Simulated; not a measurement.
**What a change does: single-point calculation on NiSe**

System: NiSe (P6₃/mmc, 4 atoms in the cell).
Method of run 1: DFT, PBEsol, plane waves, PAW, spin-polarised.

The structure derives from an entry of the Crystallography Open Database. Text and figures count atoms from 1; the logs count them from 0 in places.

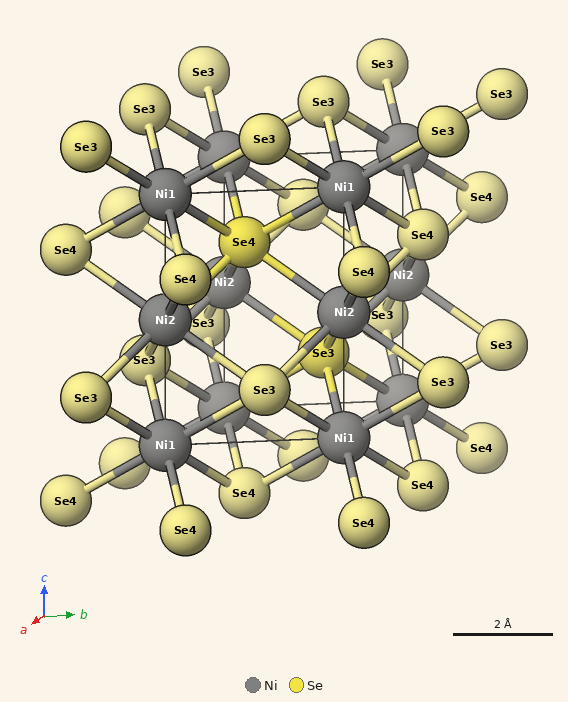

The structure as given in the input (ball-and-stick view of the cell of the calculation, seen slightly off an axis; neighbours outside the cell are drawn fainter; atoms are numbered from 1 in the order of the input). An atom can appear more than once, as a periodic image.

### Input, run 1
```yaml
crystal:
  lattice:
    - [3.704040481535, 9.492673279596e-34, 8.899381199621e-35]
    - [-1.852020240767, 3.207793153655, 3.257399597023e-35]
    - [1.30191076609e-34, 1.30191076609e-34, 5.233308296416]
  atoms:
    - { symbol: Ni, position: [1.584680067303e-34, 1.02656835581e-34, -1.19228645026e-48], spin: 2.0 }
    - { symbol: Ni, position: [1.302569510757e-34, 8.13029483646e-35, 0.5], spin: 2.0 }
    - { symbol: Se, position: [0.3333333333333, 0.6666666666667, 0.25] }
    - { symbol: Se, position: [0.6666666666667, 0.3333333333333, 0.75] }
basis:
  ecutwfc: 420
  ecutrho_ratio: 4
kpoints:
  mp_grid: { grid: [8, 8, 4] }
hamiltonian:
  xc: pbesol
scf:
  occupations: { method: gaussian, width: 0.05 }
output:
  forces: true
  stress: true
  write_density: true
  write_potential: true
  elf: true
  volumetric_format: npy
magnetization:
  spin_polarized: true
```

Launched with:
```bash
dft run input.yaml --threads 4 --pin off --max-ram 8192MiB --backend cpu --events-out ev --progress --plain --runs-dir out
```

Hardware: 4 threads of Arm Neoverse V2, 24 GiB of memory available, shared host.

### Output, shortened to warnings, some set-up lines, iterations and results (run 1)
```
WARN: the starting moments were not kept: the SCF closed with an absolute magnetisation of 6.9e-7 μB, where they sum to 4 μB in size (2 sites). That is at most 0.1 of that sum. Measured as dr2_m measures the in/out step, that magnetisation stands 1.0e-13 eV from none, at or under the dr2_threshold of 1.0e-7 eV: it is no larger than a step whose dr2_m would equal this threshold. The system may …
Basis set: ecut = 420 eV, 1241 PW (Γ), exchange–correlation on 50×50×72 points (8 copies of the dense FFT grid, shifted against one another)
Symmetry: 24 space group operations
k-points: 30 of 256
Initial density: superposition of atomic densities (chi_scale 0.1, normalization cell)
[...]
SCF iter   1: F=—  HF=-22456.522436 eV  |F-HF|=—  |Δ(HF+E_count)|=         —  Δρ=1.41e-1 (↑1.17e-1 ↓1.41e-1)  dr2=7.41e-1  dr2_m=9.28e0  M=0.851 μB ∫|m|=0.913 μB  β_m=0.30  …
SCF iter   2: F=—  HF=-22457.607322 eV  |F-HF|=—  |Δ(HF+E_count)|=    1.08e0  Δρ=1.14e-1 (↑8.40e-2 ↓1.14e-1)  dr2=9.39e-1  dr2_m=5.49e0  M=0.699 μB ∫|m|=0.730 μB  β_m=0.65  …
SCF iter   3: F=—  HF=-22459.648025 eV  |F-HF|=—  |Δ(HF+E_count)|=    2.04e0  Δρ=2.76e-2 (↑2.76e-2 ↓1.83e-2)  dr2=4.74e-1  dr2_m=1.84e-2  M=0.064 μB ∫|m|=0.086 μB  β_m=0.57  …
SCF iter   4: F=—  HF=-22459.477369 eV  |F-HF|=—  |Δ(HF+E_count)|=   1.71e-1  Δρ=1.13e-2 (↑7.64e-3 ↓1.13e-2)  dr2=2.94e-1  dr2_m=4.99e-3  M=0.035 μB ∫|m|=0.051 μB  β_m=0.57  …
SCF iter   5: F=—  HF=-22459.421909 eV  |F-HF|=—  |Δ(HF+E_count)|=   5.55e-2  Δρ=4.19e-3 (↑4.19e-3 ↓3.14e-3)  dr2=1.91e-2  dr2_m=4.93e-4  M=0.014 μB ∫|m|=0.022 μB  β_m=0.78  …
SCF iter   6: F=—  HF=-22459.443330 eV  |F-HF|=—  |Δ(HF+E_count)|=   2.14e-2  Δρ=4.55e-3 (↑4.55e-3 ↓3.75e-3)  dr2=2.22e-2  dr2_m=1.67e-4  M=0.012 μB ∫|m|=0.014 μB  β_m=0.78  …
SCF iter   7: F=—  HF=-22459.444602 eV  |F-HF|=—  |Δ(HF+E_count)|=   1.27e-3  Δρ=1.77e-3 (↑1.77e-3 ↓1.20e-3)  dr2=3.07e-3  dr2_m=6.61e-5  M=0.005 μB ∫|m|=0.006 μB  β_m=0.70  …
SCF iter   8: F=—  HF=-22459.444666 eV  |F-HF|=—  |Δ(HF+E_count)|=   6.37e-5  Δρ=2.69e-4 (↑2.69e-4 ↓2.20e-4)  dr2=1.71e-4  dr2_m=6.38e-6  M=0.002 μB ∫|m|=0.002 μB  β_m=0.84  …
SCF iter   9: F=—  HF=-22459.444698 eV  |F-HF|=—  |Δ(HF+E_count)|=   3.19e-5  Δρ=6.75e-5 (↑6.75e-5 ↓6.66e-5)  dr2=1.43e-5  dr2_m=4.76e-7  M=-0.000 μB ∫|m|=0.000 μB  β_m=0.92  …
SCF iter  10: F=—  HF=-22459.444701 eV  |F-HF|=—  |Δ(HF+E_count)|=   3.58e-6  Δρ=4.47e-5 (↑4.47e-5 ↓4.07e-5)  dr2=4.05e-6  dr2_m=8.50e-9  M=-0.000 μB ∫|m|=0.000 μB  β_m=0.96  …
SCF iter  11: F=—  HF=-22459.444701 eV  |F-HF|=—  |Δ(HF+E_count)|=   1.18e-8  Δρ=1.33e-5 (↑1.33e-5 ↓1.32e-5)  dr2=3.55e-7  dr2_m=2.45e-10  M=-0.000 μB ∫|m|=0.000 μB  β_m=0.98 …
SCF iter  12: F=—  HF=-22459.444701 eV  |F-HF|=—  |Δ(HF+E_count)|=   2.02e-8  Δρ=1.34e-6 (↑1.34e-6 ↓8.70e-7)  dr2=2.35e-9  dr2_m=5.22e-11  M=0.000 μB ∫|m|=0.000 μB  β_m=0.99  …
SCF iter  13: F=-22459.444701 eV  HF=-22459.444701 eV  |F-HF|=2.95e-9  |Δ(HF+E_count)|=  1.71e-10  Δρ=1.22e-6 (↑1.22e-6 ↓1.22e-6)  dr2=3.07e-9  dr2_m=2.72e-13  M=-0.000 μB …
SCF 1 converged in 13 iterations: F = -22459.444701 eV  dr2 = 3.07e-9
WARN: the starting moments were not kept: the SCF closed with an absolute magnetisation of 6.9e-7 μB, where they sum to 4 μB in size (2 sites). That is at most 0.1 of that sum. Measured as dr2_m measures the in/out step, that magnetisation stands 1.0e-13 eV from none, at or under the dr2_threshold …
SCF converged after 13 iterations
Magnetization: -0.0000 μB (34.0000 up, 34.0000 down)
Absolute magnetization: 0.0000 μB (∫|ρ↑−ρ↓|, with the PAW one-centre terms)
Spin contamination: 0.0000 ħ² per cell (⟨S²⟩ above its minimum at these occupations)
Per-site moments (μB) at R_I (Å): [(-8.355204048672844e-8, 1.0341355279220452), (-8.355204038868024e-8, 1.0341355279220452), (-1.3823972376365627e-7, 1.0341355279220452), (-1.382397237520271e-7, 1.0341355279220452)]
Free energy (F): -22459.444701 eV
Harris-Foulkes:  -22459.444701 eV  (|F-HF|=2.95e-9)
Internal energy: -22459.441456 eV  (E = F + TS)
E sigma→0 (E₀):  -22459.443079 eV
Entropy (-TS):   -0.003245 eV (-0.811 meV/atom)
Fermi energy:    13.878531 eV
--- Per-component energies (eV) ---
  E_band       = -1333.137049
  E_kinetic    = 803.638906
  E_local      = -12164.339466  (includes V_loc(G=0)·N_el)
  E_nonlocal   = 105.331343
  E_hartree    = 5485.989413
  E_xc         = -373.936163
  E_vxc        = -412.764132  (∫ρ·V_xc dr)
[...]
```

For run 2 the input was changed thus:
```diff
+  symmetry: { detect: false }
-  xc: pbesol
+  xc: pbe
+  convergence: { dr2_threshold: 1.0e-08 }
+accuracy: low
```

Predict how the results change.

The total energies belong to different methods, so their difference says nothing on which is more stable or more accurate. The pressure goes from −6.68 to −0.51 GPa. The functional changes from PBEsol to PBE. The SCF takes 15 iterations against 13. The irreducible k-points go from 30 to 132. On the same kind of shared host run 2 took about 6.9 times as long.

### Output, shortened to warnings, some set-up lines, iterations and results (run 2)
```
Warning: output.stress: scf.convergence.dr2_threshold = 1e-8 eV is looser than the 4e-10 eV advised for a printed stress (1e-10 eV for each atom of the cell: 4). What an SCF threshold leaves in a stress goes as its square root, and in the free energy as the threshold itself, and one threshold admits the most on a small cell: of the crystals measured, under no hybrid functional and no lock of the …
WARN: the starting moments were not kept: the SCF closed with an absolute magnetisation of 1.5e-5 μB, where they sum to 4 μB in size (2 sites). That is at most 0.1 of that sum. Measured as dr2_m measures the in/out step, that magnetisation stands 2.3e-10 eV from none, at or under the dr2_threshold of 1.0e-8 eV: it is no larger than a step whose dr2_m would equal this threshold. The system may …
Basis set: ecut = 420 eV, 1241 PW (Γ), exchange–correlation on 50×50×72 points (8 copies of the dense FFT grid, shifted against one another)
Symmetry: 1 space group operations
k-points: 132 of 256 (time reversal used)
Initial density: superposition of atomic densities (chi_scale 0.1, normalization cell)
[...]
SCF iter   1: F=—  HF=-22615.473036 eV  |F-HF|=—  |Δ(HF+E_count)|=         —  Δρ=1.47e-1 (↑1.11e-1 ↓1.47e-1)  dr2=1.04e0  dr2_m=9.30e0  M=0.847 μB ∫|m|=0.912 μB  β_m=0.30  …
SCF iter   2: F=—  HF=-22616.720365 eV  |F-HF|=—  |Δ(HF+E_count)|=    1.25e0  Δρ=1.13e-1 (↑8.19e-2 ↓1.13e-1)  dr2=9.36e-1  dr2_m=5.30e0  M=0.737 μB ∫|m|=0.769 μB  β_m=0.65  …
SCF iter   3: F=—  HF=-22618.575580 eV  |F-HF|=—  |Δ(HF+E_count)|=    1.86e0  Δρ=1.37e-2 (↑1.12e-2 ↓1.37e-2)  dr2=2.10e-1  dr2_m=6.22e-2  M=0.098 μB ∫|m|=0.124 μB  β_m=0.82  …
SCF iter   4: F=—  HF=-22618.468207 eV  |F-HF|=—  |Δ(HF+E_count)|=   1.07e-1  Δρ=1.04e-2 (↑4.21e-3 ↓1.04e-2)  dr2=6.85e-2  dr2_m=7.47e-3  M=-0.008 μB ∫|m|=0.015 μB  β_m=0.91  …
SCF iter   5: F=—  HF=-22618.532932 eV  |F-HF|=—  |Δ(HF+E_count)|=   6.47e-2  Δρ=1.93e-3 (↑1.93e-3 ↓1.89e-3)  dr2=5.62e-3  dr2_m=3.98e-5  M=0.007 μB ∫|m|=0.010 μB  β_m=0.89  …
[... 6 lines ...]
SCF iter  12: F=—  HF=-22618.530345 eV  |F-HF|=—  |Δ(HF+E_count)|=   9.51e-7  Δρ=1.46e-5 (↑1.46e-5 ↓1.03e-5)  dr2=2.86e-7  dr2_m=3.75e-9  M=-0.000 μB ∫|m|=0.000 μB  β_m=0.93  …
SCF iter  13: F=—  HF=-22618.530345 eV  |F-HF|=—  |Δ(HF+E_count)|=   3.26e-9  Δρ=1.89e-6 (↑1.89e-6 ↓1.31e-6)  dr2=3.89e-9  dr2_m=2.48e-10  M=0.000 μB ∫|m|=0.000 μB  β_m=0.97  …
SCF iter  14: F=—  HF=-22618.530345 eV  |F-HF|=—  |Δ(HF+E_count)|=   2.06e-9  Δρ=1.03e-6 (↑1.03e-6 ↓8.98e-7)  dr2=1.82e-9  dr2_m=1.81e-11  M=-0.000 μB ∫|m|=0.000 μB  β_m=0.98 …
SCF iter  15: F=-22618.530345 eV  HF=-22618.530345 eV  |F-HF|=6.40e-10  |Δ(HF+E_count)|=  2.55e-11  Δρ=5.77e-7 (↑5.77e-7 ↓4.67e-7)  dr2=6.52e-10  dr2_m=2.41e-12  M=0.000 μB …
SCF 1 converged in 15 iterations: F = -22618.530345 eV  dr2 = 6.52e-10
WARN: the starting moments were not kept: the SCF closed with an absolute magnetisation of 1.5e-5 μB, where they sum to 4 μB in size (2 sites). That is at most 0.1 of that sum. Measured as dr2_m measures the in/out step, that magnetisation stands 2.3e-10 eV from none, at or under the dr2_threshold …
SCF converged after 15 iterations
Magnetization: 0.0000 μB (34.0000 up, 34.0000 down)
Absolute magnetization: 0.0000 μB (∫|ρ↑−ρ↓|, with the PAW one-centre terms)
Spin contamination: 0.0000 ħ² per cell (⟨S²⟩ above its minimum at these occupations)
Per-site moments (μB) at R_I (Å): [(6.264299395320313e-6, 1.0341355279219342), (-6.201896154859281e-6, 1.0341355279219342), (1.1944472826469779e-8, 1.0341355279219342), (1.0486507123638076e-8, 1.0341355279219342)]
Free energy (F): -22618.530345 eV
Harris-Foulkes:  -22618.530345 eV  (|F-HF|=6.40e-10)
Internal energy: -22618.526950 eV  (E = F + TS)
E sigma→0 (E₀):  -22618.528647 eV
Entropy (-TS):   -0.003395 eV (-0.849 meV/atom)
Fermi energy:    14.046029 eV
--- Per-component energies (eV) ---
  E_band       = -1325.179311
  E_kinetic    = 803.756066
  E_local      = -12161.308146  (includes V_loc(G=0)·N_el)
  E_nonlocal   = 97.383192
  E_hartree    = 5493.614949
  E_xc         = -376.672481
  E_vxc        = -413.495191  (∫ρ·V_xc dr)
[...]
```

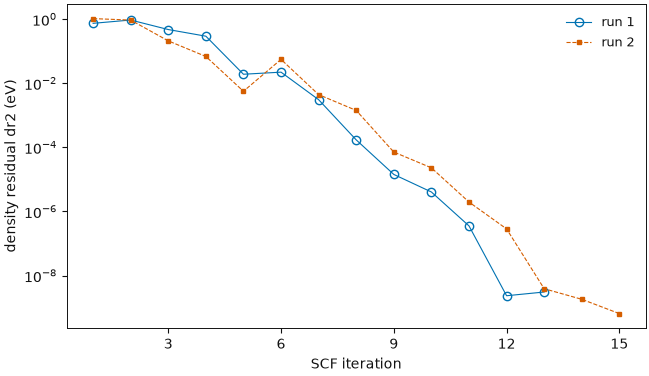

Convergence of the two runs: density residual dr2 against the SCF iteration. Run 1 takes 13 iterations in all, and run 2 takes 15.

### The two runs side by side

| quantity | run 1 | run 2 |
| --- | --- | --- |
| outcome | converged | converged |
| free energy per atom (eV) | −5614.8612 | −5654.6326 |
| energy per atom, smearing taken to zero (eV) | −5614.8608 | −5654.6322 |
| net moment of the cell (μB) | 0.00 | 0.00 |
| absolute moment of the cell (μB) | 0.00 | 0.00 |
| pressure (GPa) | −6.68 | −0.51 |
| largest force (eV/Å) | 0.000 | 0.000 |
| SCF iterations | 13 | 15 |
| irreducible k-points | 30 | 132 |
| plane waves at Γ | 1241 | 1241 |
| wall time (shared host) | 4.8 s | 34 s |

For run 1: Warnings: some starting moments were not kept. The cell is under a tension of 6.7 GPa at this level, so it is not at its equilibrium volume. For run 2: These settings are looser than, or depart from, a standard set-up, so the numbers are not reference values for this system. Warnings: some starting moments were not kept; the SCF threshold is looser than advised for the printed stress. The input asks for low accuracy.
